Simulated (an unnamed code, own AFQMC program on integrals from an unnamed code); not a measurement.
**ScH2O+ (singlet): AFQMC on the coupled-cluster ladder at distance Sc1–O2 = 2.831 Å, def2-TZVP**

Aim: compute ScH2O+ (singlet) with auxiliary-field quantum Monte Carlo on the same integrals as coupled cluster, and set the energies side by side.

Program: unnamed code, Gaussian basis, and an in-house AFQMC program on its integrals; all values are calculated. Level of theory: def2-TZVP, frozen cores. These are calculated values, not measurements.

The runs, in order: CCSD(T) on RHF; CCSDT(Q) on RHF; PBE (unrestricted); r2SCAN (unrestricted); PBE0 (unrestricted); B3LYP (unrestricted); wB97M-V (unrestricted); B2PLYP (unrestricted); Phaseless AFQMC, CISD trial on RHF; UHF; CCSD(T) on UHF; CCSDT(Q) on UHF; Phaseless AFQMC, CISD trial on UHF.

3 further runs of the same task are left out: 3 that didn't finish.

### Step 1. The geometry

The geometry derives from a PBE0/def2-TZVP stationary point (not a proven minimum). One bond is set to the value named and the two fragments are kept rigid.

4 atoms, charge 1, spin multiplicity 1.

Atoms are counted from 1 here; the program's logs count them from 0.

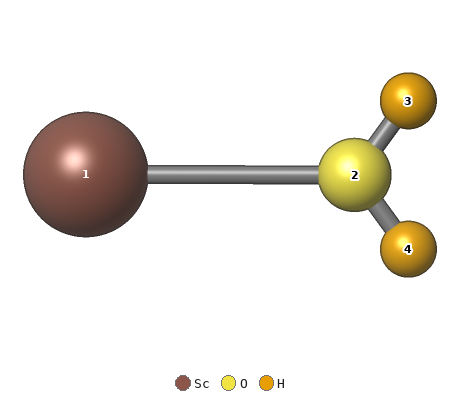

The geometry (scandium brown, oxygen yellow, hydrogen amber); atoms are numbered from 1 in the order of the file.

### Step 2. CCSD(T) on RHF

File in.yaml:

```yaml
crystal:
  periodic: [false, false, false]
  atoms:
    - {symbol: Sc, position_ang: [0.000000, 0.000000, 0.828094]}
    - {symbol: O, position_ang: [0.000000, 0.000000, -2.002906]}
    - {symbol: H, position_ang: [0.000000, 0.783613, -2.570814]}
    - {symbol: H, position_ang: [0.000000, -0.783613, -2.570814]}
basis:
  gaussian: {orbitals: def2-TZVP}
total_charge: 1
magnetization: {spin_polarized: false}
correlation: {method: ccsd_t, electrons: outside_noble_gas, hamiltonian_folder: ham}
```

The run is started by

```bash
$ dft run in.yaml --threads 1 --pin off --events-out ev --progress --plain --max-ram 15360MiB --backend cuda --devices 0, --max-vram 18GiB
```

Output, cut to the lines that bear on the results:

```text
Functional definition: HF
  name "HF"
  cite "Fock, Z. Phys. 61, 126 (1930) doi:10.1007/BF01340294"
  parent pbe
[...]
743 factors; integrals over basis functions are off by at most 1.5e-3 eV
[...]
mean field -22736.78558810 eV, -835.5614588161 hartree, gradient 8.6e-6 eV, S^2 0.000000; 16 other end points of the search recorded, 0 dependent functions left out; unrestricted orbitals would lower it
[...]
determinant -22736.78558810 eV, -835.5614588161 hartree, with singles and doubles -22745.09448902 eV, -835.8668052928 hartree
determinant -22735.92036060 eV, -835.5296622918 hartree, with singles and doubles -22743.88311287 eV, -835.8222880405 hartree
determinant -22735.91940184 eV, -835.5296270581 hartree, with singles and doubles -22743.88453701 eV, -835.8223403766 hartree
determinant -22735.73833780 eV, -835.5229730770 hartree, with singles and doubles -22743.74583003 eV, -835.8172429889 hartree
determinant -22735.64147362 eV, -835.5194133842 hartree, with singles and doubles -22743.64214026 eV, -835.8134324601 hartree
unrestricted determinant -22738.16208279 eV, -835.6120440626 hartree, S^2 1.0013
10 core orbitals not correlated: weight in the atoms' cores, before any rotation towards them, 0.999 or more for the frozen orbitals, at most 0.000 for the correlated occupied ones
reference -22736.78558810 eV, -835.5614588161 hartree; 5, 5 occupied and 73, 73 virtual orbitals, 743 factors
second order -7.63148659 eV of doubles, -0.00000000 eV of singles
cycle   1  -8.22062978 eV  change   -6.4e-1 eV  update   5.1e-2
[...]
cycle  36  -8.45258908 eV  change    8.3e-6 eV  update   1.1e-5
perturbative correction -0.23324517 eV, -0.0085716018 hartree
Total energy: -22745.47142235 eV, -835.8806573373 hartree
```

Run time: 9 s. Hardware: 1 × NVIDIA H100 80GB HBM3 with 1 thread of AMD EPYC 7R13 (Zen 3), shared host; peak host memory 1.8 GiB.

From the report: correlation -8.6858 eV; T1 0.048; largest double amplitude 0.39.

This run also writes the integrals to the folder ham.

### Step 3. CCSDT(Q) on RHF

Changes to in.yaml since step 2:

```diff
@@ -11,2 +11,2 @@
 magnetization: {spin_polarized: false}
-correlation: {method: ccsd_t, electrons: outside_noble_gas, hamiltonian_folder: ham}
+correlation: {method: ccsdt_q, electrons: outside_noble_gas}
```

The command is unchanged.

Output, cut to the lines that bear on the results:

```text
Functional definition: HF
  name "HF"
  cite "Fock, Z. Phys. 61, 126 (1930) doi:10.1007/BF01340294"
  parent pbe
[...]
1360 factors; integrals over basis functions are off by at most 2.0e-7 eV
[...]
mean field -22736.78559199 eV, -835.5614589589 hartree, gradient 8.6e-6 eV, S^2 0.000000; 16 other end points of the search recorded, 0 dependent functions left out; unrestricted orbitals would lower it
[...]
determinant -22736.78559199 eV, -835.5614589589 hartree, with singles and doubles -22745.09451450 eV, -835.8668062290 hartree
determinant -22735.92037867 eV, -835.5296629557 hartree, with singles and doubles -22743.88316551 eV, -835.8222899750 hartree
determinant -22735.91942002 eV, -835.5296277259 hartree, with singles and doubles -22743.88458775 eV, -835.8223422411 hartree
determinant -22735.73835381 eV, -835.5229736655 hartree, with singles and doubles -22743.74587023 eV, -835.8172444663 hartree
determinant -22735.64148824 eV, -835.5194139217 hartree, with singles and doubles -22743.64217516 eV, -835.8134337428 hartree
unrestricted determinant -22738.16208817 eV, -835.6120442603 hartree, S^2 1.0013
10 core orbitals not correlated: weight in the atoms' cores, before any rotation towards them, 0.999 or more for the frozen orbitals, at most 0.000 for the correlated occupied ones
reference -22736.78559199 eV, -835.5614589589 hartree; 5, 5 occupied and 73, 73 virtual orbitals, 1360 factors
second order -7.63151275 eV of doubles, -0.00000000 eV of singles
cycle   1  -7.84557808 eV  change   -2.1e-1 eV  update   9.2e-2
[...]
cycle  45  -8.68586036 eV  change    1.1e-7 eV  update   4.7e-7
perturbative correction -0.01482082 eV, -0.0005446553 hartree
Total energy: -22745.48627317 eV, -835.8812030948 hartree
```

Wall time 14 s (1 × NVIDIA H100 80GB HBM3 with 1 thread of AMD EPYC 7R13 (Zen 3), shared host); peak host memory 1.8 GiB.

From the report: correlation -8.7007 eV; T1 0.058; largest double amplitude 0.42.

### Step 4. PBE (unrestricted)

Changes to in.yaml since step 3:

```diff
@@ -10,3 +10,4 @@
 total_charge: 1
-magnetization: {spin_polarized: false}
-correlation: {method: ccsdt_q, electrons: outside_noble_gas}
+magnetization: {spin_polarized: true, initial_magnetization: 0}
+hamiltonian: {xc: {name: PBE}}
+output: {orbitals: {seedname: orbitals}}
```

The run is started by

```bash
$ dft run in.yaml --threads 1 --pin off --events-out ev --progress --plain --max-ram 5120MiB --backend cpu
```

Output, cut to the lines that bear on the results:

```text
Functional definition: PBE
  name "PBE"
  cite "Perdew, Burke & Ernzerhof, Phys. Rev. Lett. 77, 3865 (1996) doi:10.1103/PhysRevLett.77.3865"
  parent pbe
[...]
687 factors; their error is unknown
[...]
mean field -22763.96767662 eV, -836.5603821444 hartree, gradient 6.5e-6 eV, S^2 0.950641; 7 other end points of the search recorded, 0 dependent functions left out
reference -22763.96772281 eV, -836.5603838419 hartree; 15, 15 occupied and 73, 73 virtual orbitals, 687 factors
Total energy: -22763.96772281 eV, -836.5603838419 hartree
```

Wall time 50 s (1 thread of AMD EPYC 7R13 (Zen 3), shared host); peak memory 1.8 GiB.

From the report: ⟨S²⟩ of the determinant 0.951 (pure singlet: 0.00). The determinant is far from a pure spin state, so its energy mixes those of several spin states (harmless only where they are near-degenerate, as at dissociation).

### Step 5. r2SCAN (unrestricted)

Changes to in.yaml since step 4:

```diff
@@ -11,3 +11,2 @@
 magnetization: {spin_polarized: true, initial_magnetization: 0}
-hamiltonian: {xc: {name: PBE}}
-output: {orbitals: {seedname: orbitals}}
+hamiltonian: {xc: {name: r2SCAN}}
```

Launched as before.

Output, cut to the lines that bear on the results:

```text
Functional definition: r2SCAN
  name "r2SCAN"
  cite "Furness, Kaplan, Ning, Perdew & Sun, J. Phys. Chem. Lett. 11, 8208 (2020) doi:10.1021/acs.jpclett.0c02405"
  cite "Furness, Kaplan, Ning, Perdew & Sun, J. Phys. Chem. Lett. 11, 9248 (2020) doi:10.1021/acs.jpclett.0c03077"
  parent r2scan
[...]
687 factors; their error is unknown
[...]
mean field -22770.35444481 eV, -836.7950915461 hartree, gradient 8.4e-6 eV, S^2 0.969150; 8 other end points of the search recorded, 0 dependent functions left out
reference -22770.35446743 eV, -836.7950923773 hartree; 15, 15 occupied and 73, 73 virtual orbitals, 687 factors
Total energy: -22770.35446743 eV, -836.7950923773 hartree
```

It took 1.8 min on 1 thread of AMD EPYC 7R13 (Zen 3), shared host; peak memory 1.8 GiB.

From the report: ⟨S²⟩ of the determinant 0.969 (pure singlet: 0.00). The determinant is far from a pure spin state, so its energy mixes those of several spin states (harmless only where they are near-degenerate, as at dissociation).

### Step 6. PBE0 (unrestricted)

Changes to in.yaml since step 5:

```diff
@@ -11,2 +11,3 @@
 magnetization: {spin_polarized: true, initial_magnetization: 0}
-hamiltonian: {xc: {name: r2SCAN}}
+hamiltonian: {xc: {name: PBE0}}
+output: {orbitals: {seedname: orbitals}}
```

The command is unchanged.

Output, cut to the lines that bear on the results:

```text
Functional definition: PBE0
  name "PBE0"
  cite "Adamo & Barone, J. Chem. Phys. 110, 6158 (1999) doi:10.1063/1.478522"
  cite "Perdew, Burke & Ernzerhof, Phys. Rev. Lett. 77, 3865 (1996) doi:10.1103/PhysRevLett.77.3865"
  parent pbe
[...]
792 factors; their error is unknown
[...]
mean field -22764.99315747 eV, -836.5980678705 hartree, gradient 4.9e-6 eV, S^2 0.962497; 6 other end points of the search recorded, 0 dependent functions left out
reference -22764.99319244 eV, -836.5980691556 hartree; 15, 15 occupied and 73, 73 virtual orbitals, 792 factors
Total energy: -22764.99319244 eV, -836.5980691556 hartree
```

It took 24 s on 1 thread of AMD EPYC 7R13 (Zen 3), shared host; peak memory 1.8 GiB.

From the report: ⟨S²⟩ of the determinant 0.962 (pure singlet: 0.00). The determinant is far from a pure spin state, so its energy mixes those of several spin states (harmless only where they are near-degenerate, as at dissociation).

### Step 7. B3LYP (unrestricted)

Changes to in.yaml since step 6:

```diff
@@ -11,3 +11,2 @@
 magnetization: {spin_polarized: true, initial_magnetization: 0}
-hamiltonian: {xc: {name: PBE0}}
-output: {orbitals: {seedname: orbitals}}
+hamiltonian: {xc: {name: B3LYP}}
```

Launched as before.

Output, cut to the lines that bear on the results:

```text
Functional definition: B3LYP
  name "B3LYP"
  cite "Stephens, Devlin, Chabalowski & Frisch, J. Phys. Chem. 98, 11623 (1994) doi:10.1021/j100096a001"
  cite "Becke, Phys. Rev. A 38, 3098 (1988) doi:10.1103/PhysRevA.38.3098"
  cite "Lee, Yang & Parr, Phys. Rev. B 37, 785 (1988) doi:10.1103/PhysRevB.37.785"
  cite "Vosko, Wilk & Nusair, Can. J. Phys. 58, 1200 (1980) doi:10.1139/p80-159"
[...]
792 factors; their error is unknown
[...]
mean field -22772.93537560 eV, -836.8899390035 hartree, gradient 5.8e-6 eV, S^2 0.953009; 9 other end points of the search recorded, 0 dependent functions left out
reference -22772.93559052 eV, -836.8899469014 hartree; 15, 15 occupied and 73, 73 virtual orbitals, 792 factors
Total energy: -22772.93559052 eV, -836.8899469014 hartree
```

Wall time 31 s (1 thread of AMD EPYC 7R13 (Zen 3), shared host); peak memory 1.8 GiB.

From the report: ⟨S²⟩ of the determinant 0.953 (pure singlet: 0.00). The determinant is far from a pure spin state, so its energy mixes those of several spin states (harmless only where they are near-degenerate, as at dissociation).

### Step 8. wB97M-V (unrestricted)

Changes to in.yaml since step 7:

```diff
@@ -11,2 +11,3 @@
 magnetization: {spin_polarized: true, initial_magnetization: 0}
-hamiltonian: {xc: {name: B3LYP}}
+hamiltonian: {xc: {name: wB97M-V}}
+output: {orbitals: {seedname: orbitals}}
```

Launched as before.

Output, cut to the lines that bear on the results:

```text
Functional definition: wB97M-V
  name "wB97M-V"
  cite "Mardirossian & Head-Gordon, J. Chem. Phys. 144, 214110 (2016) doi:10.1063/1.4952647"
  cite "Becke, J. Chem. Phys. 107, 8554 (1997) doi:10.1063/1.475007"
  cite "Vydrov & Van Voorhis, J. Chem. Phys. 133, 244103 (2010) doi:10.1063/1.3521275"
  # Of w^i u^j: cxij and so on, Table III.
[...]
  gx(w, u) = 1 - cx + cx01*u + cx10*w
  gss(w, u) = css00 + css04*u^4 + css10*w + css20*w^2 + css43*w^4*u^3
  gos(w, u) = cos00 + cos10*w + (cos20 + cos21*u)*w^2 + (cos60 + cos61*u)*w^6
[...]
      + integral(e_c_pw_mod_opposite_spin*gos(b97_w_opposite, b97_u_opposite)) + vv10(b, c)
756 factors; their error is unknown
167 factors; integrals over basis functions are off by at most 1.1e-4 eV
[...]
mean field -22770.47359159 eV, -836.7994701095 hartree, gradient 5.0e-6 eV, S^2 0.871443; 5 other end points of the search recorded, 0 dependent functions left out
reference -22770.47364294 eV, -836.7994719965 hartree; 15, 15 occupied and 73, 73 virtual orbitals, 756 factors
Total energy: -22770.47364294 eV, -836.7994719965 hartree
```

Wall time 2.3 min (1 thread of AMD EPYC 7R13 (Zen 3), shared host); peak memory 1.8 GiB.

From the report: ⟨S²⟩ of the determinant 0.871 (pure singlet: 0.00). The determinant is far from a pure spin state, so its energy mixes those of several spin states (harmless only where they are near-degenerate, as at dissociation).

### Step 9. B2PLYP (unrestricted)

Changes to in.yaml since step 8:

```diff
@@ -11,3 +11,3 @@
 magnetization: {spin_polarized: true, initial_magnetization: 0}
-hamiltonian: {xc: {name: wB97M-V}}
-output: {orbitals: {seedname: orbitals}}
+hamiltonian: {xc: {name: B2PLYP}}
+correlation: {electrons: outside_noble_gas}
```

Launched as before.

Output, cut to the lines that bear on the results:

```text
Functional definition: B2PLYP
  name "B2PLYP"
  cite "Grimme, J. Chem. Phys. 124, 034108 (2006) doi:10.1063/1.2148954"
  cite "Becke, Phys. Rev. A 38, 3098 (1988) doi:10.1103/PhysRevA.38.3098"
  cite "Lee, Yang & Parr, Phys. Rev. B 37, 785 (1988) doi:10.1103/PhysRevB.37.785"
[...]
743 factors; integrals over basis functions are off by at most 1.5e-3 eV
[...]
mean field -22762.51892783 eV, -836.5071416084 hartree, gradient 1.4e-6 eV, S^2 1.000786; 11 other end points of the search recorded, 0 dependent functions left out
10 core orbitals not correlated: weight in the atoms' cores, before any rotation towards them, 1.000 or more for the frozen orbitals, at most 0.000 for the correlated occupied ones
reference -22762.51906396 eV, -836.5071466111 hartree; 5, 5 occupied and 73, 73 virtual orbitals, 743 factors
second order -8.49510106 eV of doubles, -0.00000000 eV of singles
Total energy: -22764.81274125 eV, -836.5914376967 hartree
```

Run time: 1.9 min. Hardware: 1 thread of AMD EPYC 7R13 (Zen 3), shared host; peak memory 1.8 GiB.

From the report: ⟨S²⟩ of the determinant 1.001 (pure singlet: 0.00). The determinant is far from a pure spin state, so its energy mixes those of several spin states (harmless only where they are near-degenerate, as at dissociation).

### Step 10. Phaseless AFQMC, CISD trial on RHF

It reads the integrals that the CCSD(T) run on this determinant wrote.

The run is started by

```bash
$ afqmc ham --method phaseless --trial cisd --walkers 2300 --populations 20 --least-time 60 --time-step 0.005 --steps-per-block 50 --equilibration-blocks 40 --max-blocks 4000 --target-error 0.00038 --factor-cut 1e-05 --seed 3256 --release-times 0.24,0.6,1.2,2,3,4.2 --release-step 0.04 --release-every 3 --taylor-order 6
```

Output:

```text
orbitals 78  electrons 5 5  factors 595 of 743
reference energy -835.56145882 Eh
CCSD correlation -0.31062749 Eh in 41 cycles, weight of the determinant in the CISD state 0.7051
energy of the start -835.872091 Eh
 block  time / (1/Eh)  mean weight  energy / Eh
     1     0.250  0.9998  -835.870832
     2     0.500  1.0001  -835.873664
     3     0.750  0.9994  -835.876441
     4     1.000  1.0003  -835.876539
     5     1.250  1.0001  -835.878253
     6     1.500  0.9994  -835.877449
     7     1.750  0.9994  -835.877754
     8     2.000  0.9996  -835.877506
     9     2.250  1.0000  -835.879132
    10     2.500  0.9994  -835.879003
    11     2.750  1.0005  -835.879398
    21     5.250  0.9997  -835.880472
    31     7.750  1.0000  -835.879586
    41    10.250  1.0006  -835.880036
    51    12.750  1.0003  -835.880898
    61    15.250  0.9998  -835.881982
    71    17.750  1.0004  -835.880123
    81    20.250  0.9992  -835.884526
    91    22.750  0.9993  -835.880265
   101    25.250  0.9994  -835.885300
   111    27.750  0.9997  -835.881259
   121    30.250  0.9999  -835.880708
   131    32.750  0.9994  -835.878868
   141    35.250  1.0001  -835.881722
   151    37.750  1.0001  -835.880898
   161    40.250  0.9999  -835.877985
   171    42.750  1.0002  -835.881619
   181    45.250  1.0000  -835.881363
   191    47.750  1.0003  -835.878269
   201    50.250  0.9995  -835.881135
   211    52.750  0.9998  -835.878444
   221    55.250  1.0009  -835.882566
   231    57.750  1.0003  -835.877026
   241    60.250  0.9998  -835.880857
   251    62.750  0.9999  -835.877813
   261    65.250  0.9993  -835.883082
   271    67.750  0.9997  -835.883078
   281    70.250  1.0004  -835.879996
   291    72.750  1.0004  -835.883685
   301    75.250  0.9995  -835.883527
   311    77.750  1.0004  -835.881914
   321    80.250  0.9998  -835.880231
   331    82.750  1.0004  -835.878260
   341    85.250  0.9998  -835.878250
   351    87.750  1.0001  -835.881705
   361    90.250  1.0003  -835.882730
   371    92.750  1.0003  -835.884711
   381    95.250  0.9995  -835.881915
   391    97.750  1.0002  -835.882235
   401   100.250  1.0001  -835.884111
   411   102.750  0.9998  -835.881475
   421   105.250  1.0002  -835.878175
   431   107.750  0.9998  -835.880943
error from the spread of 20 populations
released: time / (1/Eh)  energy / Eh  error  mean overlap
  0.24  -835.880921  0.000139  0.9961
  0.60  -835.880603  0.000252  0.9920
  1.20  -835.880720  0.000283  0.9827
  2.00  -835.880385  0.000499  0.9731
  3.00  -835.881579  0.000846  0.9683
  4.20  -835.879506  0.002232  0.9547
energy -835.880876 +/- 0.000107 Eh
```

Energy -22745.4774 ± 0.0029 eV. Caveats: constraint bias not in the error.

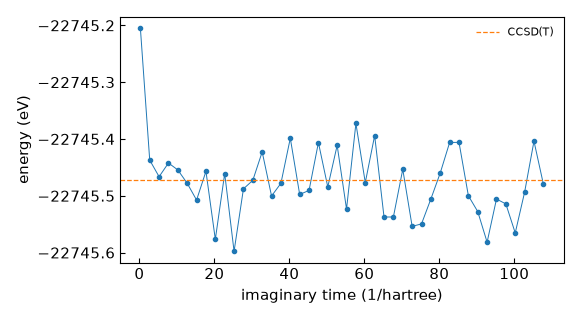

Block energies along the walk.

### Step 11. UHF

Changes to in.yaml since step 9:

```diff
@@ -11,3 +11,3 @@
 magnetization: {spin_polarized: true, initial_magnetization: 0}
-hamiltonian: {xc: {name: B2PLYP}}
-correlation: {electrons: outside_noble_gas}
+hamiltonian: {xc: hf}
+output: {orbitals: {seedname: orbitals}}
```

The run is started by

```bash
$ dft run in.yaml --threads 1 --pin off --events-out ev --progress --plain --max-ram 15360MiB --backend cuda --devices 0, --max-vram 18GiB
```

Output, cut to the lines that bear on the results:

```text
Functional definition: HF
  name "HF"
  cite "Fock, Z. Phys. 61, 126 (1930) doi:10.1007/BF01340294"
  parent pbe
[...]
949 factors; their error is unknown
[...]
mean field -22738.16187276 eV, -835.6120363443 hartree, gradient 9.9e-6 eV, S^2 1.001253; 10 other end points of the search recorded, 0 dependent functions left out
reference -22738.16187276 eV, -835.6120363443 hartree; 15, 15 occupied and 73, 73 virtual orbitals, 949 factors
Total energy: -22738.16187276 eV, -835.6120363443 hartree
```

Wall time 18 s (1 × NVIDIA H100 80GB HBM3 with 1 thread of AMD EPYC 7R13 (Zen 3), shared host); peak host memory 1.8 GiB.

From the report: ⟨S²⟩ of the determinant 1.001 (pure singlet: 0.00). The determinant is far from a pure spin state, so its energy mixes those of several spin states (harmless only where they are near-degenerate, as at dissociation).

### Step 12. CCSD(T) on UHF

Changes to in.yaml since step 11:

```diff
@@ -11,3 +11,2 @@
 magnetization: {spin_polarized: true, initial_magnetization: 0}
-hamiltonian: {xc: hf}
-output: {orbitals: {seedname: orbitals}}
+correlation: {method: ccsd_t, electrons: outside_noble_gas, hamiltonian_folder: ham}
```

Launched as before.

Output, cut to the lines that bear on the results:

```text
Functional definition: HF
  name "HF"
  cite "Fock, Z. Phys. 61, 126 (1930) doi:10.1007/BF01340294"
  parent pbe
[...]
743 factors; integrals over basis functions are off by at most 1.5e-3 eV
[...]
mean field -22738.16208282 eV, -835.6120440639 hartree, gradient 2.6e-10 eV, S^2 1.001253; 42 other end points of the search recorded, 0 dependent functions left out
determinant -22738.16208282 eV, -835.6120440639 hartree, with singles and doubles -22745.54523039 eV, -835.8833697326 hartree
determinant -22738.16199278 eV, -835.6120407550 hartree, with singles and doubles -22745.54362254 eV, -835.8833106451 hartree
determinant -22738.13498279 eV, -835.6110481562 hartree, with singles and doubles -22745.50805907 eV, -835.8820037116 hartree
determinant -22738.11489109 eV, -835.6103097997 hartree, with singles and doubles -22745.48581274 eV, -835.8811861740 hartree
[...]
determinant -22737.54864193 eV, -835.5895005268 hartree, with singles and doubles -22745.59339169 eV, -835.8851396276 hartree
determinant -22736.78558810 eV, -835.5614588160 hartree, with singles and doubles -22745.22176885 eV, -835.8714827403 hartree
10 core orbitals not correlated: weight in the atoms' cores, before any rotation towards them, 1.000 or more for the frozen orbitals, at most 0.000 for the correlated occupied ones
reference -22738.16208282 eV, -835.6120440639 hartree; 5, 5 occupied and 73, 73 virtual orbitals, 743 factors
second order -7.10468095 eV of doubles, -0.00000000 eV of singles
cycle   1  -7.46983717 eV  change    9.9e-7 eV  update   4.9e-6
[...]
cycle  11  -7.46984225 eV  change   -1.2e-6 eV  update   9.3e-7
perturbative correction -0.21461377 eV, -0.0078869105 hartree
WARN: the results are in doubt because among natural orbitals full CI differs from the method by +0.396 eV
Total energy: -22745.84653884 eV, -835.8944426138 hartree
In doubt: among natural orbitals full CI differs from the method by +0.396 eV
```

It took 47 s on 1 × NVIDIA H100 80GB HBM3 with 1 thread of AMD EPYC 7R13 (Zen 3), shared host; peak host memory 1.8 GiB.

From the report: ⟨S²⟩ of the determinant 1.001 (pure singlet: 0.00); correlation -7.6845 eV; T1 0.029; largest double amplitude 0.37. The determinant is far from a pure spin state, so its energy mixes those of several spin states (harmless only where they are near-degenerate, as at dissociation). Mind the lines of doubt at the end of the log.

This run also writes the integrals to the folder ham.

[end of part 1 of 2]
